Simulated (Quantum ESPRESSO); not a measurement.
**Collinear magnetic orders of NiS with Quantum ESPRESSO**

A self-consistent run ends on one state, which hangs on the start. Several orders of NiS are started in Quantum ESPRESSO and their energies compared.

Program: Quantum ESPRESSO 7.5. Level of theory: PBE with U = 6 eV on Ni d (ortho-atomic projectors); plane waves with GBRV 1.5 PBE potentials, no spin-orbit coupling. Results are calculated unless marked as measured.

## (1) Set-up

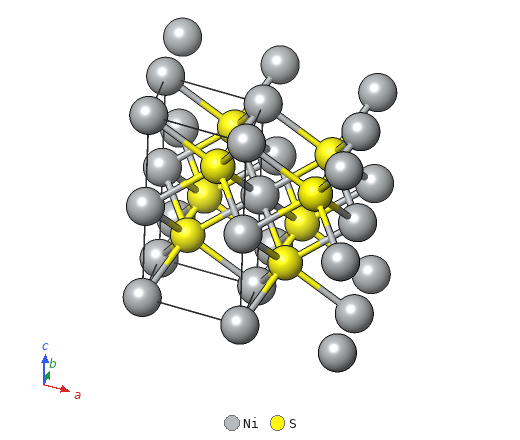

The starting structure, seen slightly off an axis (nickel light grey, sulfur yellow). 2×2×1 cells are drawn. Bonds to atoms that aren't drawn are left out. Some periodic images of atoms are drawn too.

Structure file:

```cif
data_structure
_symmetry_space_group_name_H-M 'P6_3/mmc'
_symmetry_Int_Tables_number 194
_cell_length_a 3.4300
_cell_length_b 3.4300
_cell_length_c 5.3400
_cell_angle_alpha 90.000
_cell_angle_beta 90.000
_cell_angle_gamma 120.000
_cell_volume 54.41
loop_
_atom_site_label
_atom_site_type_symbol
_atom_site_symmetry_multiplicity
_atom_site_Wyckoff_symbol
_atom_site_fract_x
_atom_site_fract_y
_atom_site_fract_z
_atom_site_occupancy
Ni1 Ni 2 a 0.00000 0.00000 0.00000 1
S1 S 2 c 0.33333 0.66667 0.25000 1
```

The cell comes from the Crystallography Open Database.

## (2) Run 1, typed as ferro ++

The signs are those of the starting moments on the seeded atoms, the atoms that are given a moment.

File pw.in:

```
&CONTROL
  calculation = 'scf'
  prefix = 'pwscf'
  outdir = './tmp'
  pseudo_dir = './pseudo'
  disk_io = 'nowf'
/
&SYSTEM
  ibrav = 0
  celldm(1) = 8
  nat = 4
  ntyp = 2
  ecutwfc = 40
  ecutrho = 280
  nbnd = 35
  occupations = 'smearing'
  smearing = 'fd'
  degauss = 0.00367493
  nspin = 2
  starting_magnetization(1) = 0.1111
  starting_magnetization(2) = 0
/
&ELECTRONS
  conv_thr = 8d-09
  electron_maxstep = 150
  mixing_beta = 0.3
/
ATOMIC_SPECIES
Ni     58.6934 ni_pbe_v1.4.uspp.F.UPF
S      32.0600 s_pbe_v1.4.uspp.F.UPF
CELL_PARAMETERS alat
   0.8102200759333    0.0000000000000    0.0000000000000
  -0.4051100379666    0.7016711684190    0.0000000000000
   0.0000000000000    0.0000000000000    1.2613921881877
ATOMIC_POSITIONS crystal
Ni      0.0000000000    0.0000000000    0.0000000000
Ni      0.0000000000    0.0000000000    0.5000000000
S       0.3333333333    0.6666666667    0.2500000000
S       0.6666666667    0.3333333333    0.7500000000
K_POINTS automatic
8 8 4 0 0 0
HUBBARD {ortho-atomic}
U Ni-3d 6.0000
```

Started as:

```sh
$ OMP_NUM_THREADS=1 mpirun -n 4 pw.x -nk 4 -in pw.in > pw.out
```

The program printed:

```text
Program PWSCF v.7.5 starts

     Message from routine setup:
     using ibrav=0 with symmetry is DISCOURAGED, use correct ibrav instead

     K-points division:     npool     =       4
     Subspace diagonalization in iterative solution of the eigenvalue problem:

     G-vector sticks info
     --------------------
     sticks:   dense  smooth     PW     G-vecs:    dense   smooth      PW
     Sum         817     463    151                29021    12455    2165

     Using Slab Decomposition

     bravais-lattice index     =            0
     lattice parameter (alat)  =       8.0000  a.u.
     unit-cell volume          =     367.1612 (a.u.)^3
     number of atoms/cell      =            4
     number of atomic types    =            2
     number of electrons       =        48.00
     number of Kohn-Sham states=           35
     kinetic-energy cutoff     =      40.0000  Ry
     charge density cutoff     =     280.0000  Ry
     scf convergence threshold =      8.0E-09
     mixing beta               =       0.3000
     number of iterations used =            8  plain     mixing
     Exchange-correlation=  SLA  PW   PBX  PBC
                           (   1   4   3   4   0   0   0)
     Hubbard projectors: ortho-atomic
     Hubbard parameters of DFT+U (Dudarev formulation) in eV:
     U(Ni-3d) =  6.0000

     Internal variables: lda_plus_u =T, lda_plus_u_kind = 0

     Internal variables: orbital_resolved =F, hub_pot_fix =F, apply_U = F

     celldm(1)=   8.000000  celldm(2)=   0.000000  celldm(3)=   0.000000
     celldm(4)=   0.000000  celldm(5)=   0.000000  celldm(6)=   0.000000

     crystal axes: (cart. coord. in units of alat)
               a(1) = (   0.810220   0.000000   0.000000 )
               a(2) = (  -0.405110   0.701671   0.000000 )
               a(3) = (   0.000000   0.000000   1.261392 )

     reciprocal axes: (cart. coord. in units 2 pi/alat)
               b(1) = (  1.234233  0.712585 -0.000000 )
               b(2) = (  0.000000  1.425169  0.000000 )
               b(3) = (  0.000000 -0.000000  0.792775 )

     PseudoPot. # 1 for Ni read from file:
     ni_pbe_v1.4.uspp.F.UPF
     Pseudo is Ultrasoft + core correction, Zval = 18.0
     Generated by new atomic code, or converted to UPF format
     Using radial grid of  865 points,  6 beta functions with:
                l(1) =   0
                l(2) =   0
                l(3) =   1
                l(4) =   1
                l(5) =   2
                l(6) =   2
     Q(r) pseudized with 10 coefficients,  rinner =    0.980   0.980   0.980
                                                       0.980   0.980

     PseudoPot. # 2 for S  read from file:
     s_pbe_v1.4.uspp.F.UPF
     Pseudo is Ultrasoft + core correction, Zval =  6.0
     Generated by new atomic code, or converted to UPF format
     Using radial grid of  907 points,  6 beta functions with:
                l(1) =   0
                l(2) =   0
                l(3) =   1
                l(4) =   1
                l(5) =   2
                l(6) =   2
     Q(r) pseudized with  8 coefficients,  rinner =    1.300   1.300   1.300
                                                       1.300   1.300

     atomic species   valence    mass     pseudopotential
     Ni               18.00    58.69340     Ni( 1.00)
     S                 6.00    32.06000     S ( 1.00)

     Starting magnetic structure
     atomic species   magnetization
     Ni              0.111
     S               0.000

     24 Sym. Ops., with inversion, found (12 have fractional translation)

   Cartesian axes

     site n.     atom                  positions (alat units)
         1        Ni     tau(   1) = (   0.0000000   0.0000000   0.0000000  )
         2        Ni     tau(   2) = (   0.0000000   0.0000000   0.6306961  )
         3        S      tau(   3) = (  -0.0000000   0.4677808   0.3153480  )
         4        S      tau(   4) = (   0.4051100   0.2338904   0.9460441  )

     number of k points=    30  Fermi-Dirac smearing, width (Ry)=  0.0037
                       cart. coord. in units 2pi/alat
        k(    1) = (   0.0000000   0.0000000   0.0000000), wk =   0.0039062
        k(    2) = (   0.0000000   0.0000000   0.1981937), wk =   0.0078125
        k(    3) = (   0.0000000   0.0000000  -0.3963874), wk =   0.0039062
        k(    4) = (   0.0000000   0.1781461   0.0000000), wk =   0.0234375
        k(    5) = (   0.0000000   0.1781461   0.1981937), wk =   0.0468750
        [... 25 further k-points ...]

     Dense  grid:    29021 G-vectors     FFT dimensions: (  36,  36,  54)

     Smooth grid:    12455 G-vectors     FFT dimensions: (  27,  27,  48)

     Check: negative core charge=   -0.000009
     Generating pointlists ...
     new r_m :   0.2327 (alat units)  1.8617 (a.u.) for type    1
     new r_m :   0.2327 (alat units)  1.8617 (a.u.) for type    2

     Initial potential from superposition of free atoms

     starting charge      43.9999, renormalised to      48.0000

     STARTING HUBBARD OCCUPATIONS:

     =================== HUBBARD OCCUPATIONS ===================
     ------------------------ ATOM    1 ------------------------
     Tr[ns(  1)] (up, down, total) =   5.00000  3.00000  8.00000
     Atomic magnetic moment for atom   1 =   2.00000
     [... lines left out ...]
     ------------------------ ATOM    2 ------------------------
     Tr[ns(  2)] (up, down, total) =   5.00000  3.00000  8.00000
     Atomic magnetic moment for atom   2 =   2.00000
     [... lines left out ...]
     Number of occupied Hubbard levels =   16.0000

     Atomic wfc used for Hubbard projectors are orthogonalized

     Starting wfcs are   34 randomized atomic wfcs +    1 random wfcs

     Self-consistent Calculation

     iteration #  1     ecut=    40.00 Ry     beta= 0.30
     Davidson diagonalization with overlap
     ethr =  1.00E-02,  avg # of iterations =  6.1

     =================== HUBBARD OCCUPATIONS ===================
     ------------------------ ATOM    1 ------------------------
     Tr[ns(  1)] (up, down, total) =   1.34955  0.58943  1.93898
     Atomic magnetic moment for atom   1 =   0.76012
     [... lines left out ...]
     ------------------------ ATOM    2 ------------------------
     Tr[ns(  2)] (up, down, total) =   1.34955  0.58943  1.93898
     Atomic magnetic moment for atom   2 =   0.76012
     [... lines left out ...]
     Number of occupied Hubbard levels =    3.8780

     total energy              =    -705.82119634 Ry
     estimated scf accuracy    <      90.82421112 Ry

     total magnetization       =     1.36 Bohr mag/cell
     absolute magnetization    =     1.80 Bohr mag/cell

     iteration #  2     ecut=    40.00 Ry     beta= 0.30
     Davidson diagonalization with overlap
     ethr =  1.00E-02,  avg # of iterations =  3.0

     total energy              =    -732.21320362 Ry
     estimated scf accuracy    <      33.47203122 Ry

     total magnetization       =     0.13 Bohr mag/cell
     absolute magnetization    =     0.17 Bohr mag/cell

     iteration #  3     ecut=    40.00 Ry     beta= 0.30
     Davidson diagonalization with overlap
     ethr =  1.00E-02,  avg # of iterations =  2.0

     total energy              =    -733.08359666 Ry
     estimated scf accuracy    <       7.53555265 Ry

     total magnetization       =     0.39 Bohr mag/cell
     absolute magnetization    =     0.43 Bohr mag/cell

     [... further iterations left out ...]

     iteration # 39     ecut=    40.00 Ry     beta= 0.30
     Davidson diagonalization with overlap
     ethr =  1.05E-08,  avg # of iterations =  2.0

     total energy              =    -734.38602137 Ry
     estimated scf accuracy    <       0.00000585 Ry

     total magnetization       =    -0.00 Bohr mag/cell
     absolute magnetization    =     0.01 Bohr mag/cell

     iteration # 40     ecut=    40.00 Ry     beta= 0.30
     Davidson diagonalization with overlap
     ethr =  1.05E-08,  avg # of iterations =  1.1

     total energy              =    -734.38602270 Ry
     estimated scf accuracy    <       0.00000007 Ry

     total magnetization       =    -0.00 Bohr mag/cell
     absolute magnetization    =     0.00 Bohr mag/cell

     iteration # 41     ecut=    40.00 Ry     beta= 0.30
     Davidson diagonalization with overlap
     ethr =  1.44E-10,  avg # of iterations =  2.2

     total energy              =    -734.38602286 Ry
     estimated scf accuracy    <       0.00000002 Ry

     total magnetization       =    -0.00 Bohr mag/cell
     absolute magnetization    =     0.00 Bohr mag/cell

     iteration # 42     ecut=    40.00 Ry     beta= 0.30
     Davidson diagonalization with overlap
     ethr =  4.91E-11,  avg # of iterations =  1.8

     Magnetic moment per site  (integrated on atomic sphere of radius R)
     atom   1 (R=0.233)  charge= 16.5292  magn= -0.0000
     atom   2 (R=0.233)  charge= 16.5292  magn= -0.0000
     atom   3 (R=0.233)  charge=  4.0208  magn= -0.0000
     atom   4 (R=0.233)  charge=  4.0208  magn= -0.0000

     End of self-consistent calculation

     =================== HUBBARD OCCUPATIONS ===================
     ------------------------ ATOM    1 ------------------------
     Tr[ns(  1)] (up, down, total) =   4.39669  4.39672  8.79340
     Atomic magnetic moment for atom   1 =  -0.00003
     [... lines left out ...]
     ------------------------ ATOM    2 ------------------------
     Tr[ns(  2)] (up, down, total) =   4.39669  4.39672  8.79340
     Atomic magnetic moment for atom   2 =  -0.00003
     [... lines left out ...]
     Number of occupied Hubbard levels =   17.5868

     [... lines left out ...]
     the Fermi energy is    12.4621 ev

!    total energy              =    -734.38602297 Ry
     estimated scf accuracy    <          5.7E-09 Ry
     smearing contrib. (-TS)   =      -0.00151239 Ry
     internal energy E=F+TS    =    -734.38451058 Ry

     The total energy is F=E-TS. E is the sum of the following terms:
     one-electron contribution =    -521.73564697 Ry
     hartree contribution      =     287.24630840 Ry
     xc contribution           =     -88.35978484 Ry
     ewald contribution        =    -411.95570422 Ry
     Hubbard energy            =       0.42031705 Ry

     total magnetization       =    -0.00 Bohr mag/cell
     absolute magnetization    =     0.00 Bohr mag/cell

     convergence has been achieved in  42 iterations

=------------------------------------------------------------------------------=
   JOB DONE.
=------------------------------------------------------------------------------=
```

Elapsed: 63 s, on 4 MPI ranks of Arm Neoverse V2, shared host; peak memory 0.45 GiB; 4.2 min of CPU time.

The spin moment in the atom's sphere vanishes on all atoms.

Read from the output:

```yaml
smearing_term_ts: 0.02058 eV
magnetization: 0 μB
absolute_magnetization: 0 μB
final_state: non-magnetic
```

[end of part 1 of 3]

[Logs and program files are shortened in this print: banners, set-up blocks, solver, clock and traceback lines can be left out without a mark of their own.]

[Logs are printed without paths, hosts, clocks, repeated set-up lines and the standing remarks that a program may print on its own settings, such as how far it seeks lower states.]

[Hosts, paths, dates, database ids (printed as entryN), source tags and the programs' standing remarks are cut or masked in the printed files.]

[Where a cell is said to come from a database of computed structures, the database is the Materials Project.]
